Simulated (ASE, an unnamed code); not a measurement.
The intrinsic-atomic-orbital charge (valence less population) computed for H2C4SCl2O2 (C2/c), space group P1.

Level of theory: Kohn-Sham DFT, PBE+D4, PAW (set soft_2), plane waves, in the unnamed code. Settings: cutoff 420 eV, 1×1×1 k-mesh, fixed occupations. One k-point samples the zone, so gaps and level spacings can miss the band edges. Only the Γ point is sampled, in a cell whose shortest periodic width is 11 Å.

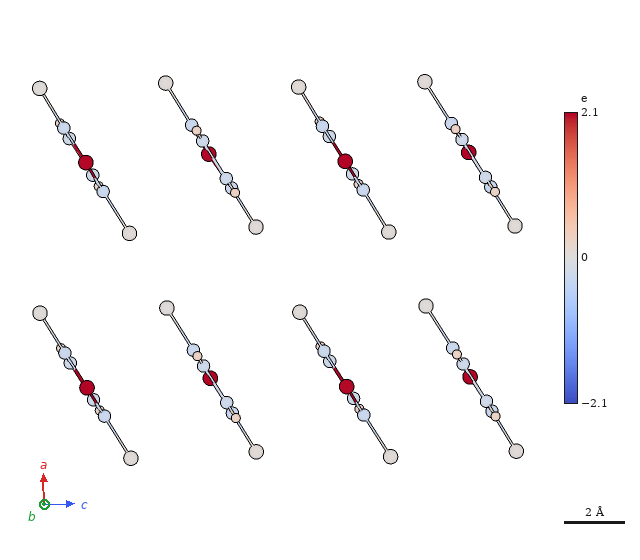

Atoms coloured by intrinsic-atomic-orbital charge (valence less population). Drawn is a slice 4 Å thick, seen along the normal of the ac plane.

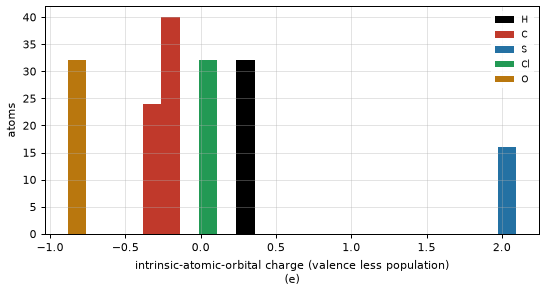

Intrinsic-atomic-orbital charge (valence less population) as a stacked histogram.

What does this show?

Electrons move towards the most electronegative element, O, which turns negative. Of the intrinsic-atomic-orbital charge (valence less population) by atom, the largest in size is 2.10 e, on S157; means by element: H 0.26, C -0.24, S 2.08, Cl 0.06, O -0.88.

Intrinsic-atomic-orbital charge (valence less population) by element, in e:

| element | atoms | mean | spread (r.m.s.) | least | largest |
| --- | --- | --- | --- | --- | --- |
| H | 32 | 0.26 | 0.00 | 0.26 | 0.27 |
| C | 64 | -0.24 | 0.03 | -0.29 | -0.20 |
| S | 16 | 2.08 | 0.01 | 2.07 | 2.10 |
| Cl | 32 | 0.06 | 0.01 | 0.03 | 0.07 |
| O | 32 | -0.88 | 0.00 | -0.88 | -0.87 |

The atoms farthest from the mean of their element:

| atom | x, y, z (Å) | intrinsic-atomic-orbital charge (valence less population) (e) |
| --- | --- | --- |
| C147 | 10.23, 4.88, 15.96 | -0.29 |
| C155 | 10.66, 6.09, 15.70 | -0.20 |
| C57 | 6.44, 10.17, 15.96 | -0.28 |
| C59 | 2.66, 4.88, 15.97 | -0.28 |
| C143 | 12.41, 5.69, 10.24 | -0.28 |
| C103 | 10.29, 4.88, 7.23 | -0.28 |
| C67 | 3.11, 6.09, 15.70 | -0.20 |
| C15 | 2.69, 4.89, 7.22 | -0.28 |

Measured cost of this study's runs, whether or not they are used above (H2C4SCl2O2, 176 atoms), on shared hosts:

| program | run | level | k-mesh | cutoff | hardware | runs | wall time |
| --- | --- | --- | --- | --- | --- | --- | --- |
| ASE | building the cell | – | – | – | 1 thread of Intel Xeon at 2.80GHz (Skylake/Cascade Lake) | 1 | 0.62 s |
| unnamed code | SCF and DOS | PBE+D4 | 1×1×1 | 420 eV | 4 threads of Arm Neoverse V2 | 2 | 70 to 71 s each |
| unnamed code | cell relaxation | PBE+D4 | 1×1×1 | 420 eV | 4 threads of Arm Neoverse V2 | 1 | 6.3 min |

[Hosts, paths, dates, database ids (printed as entryN), source tags and the programs' standing remarks are cut or masked in the printed files.]
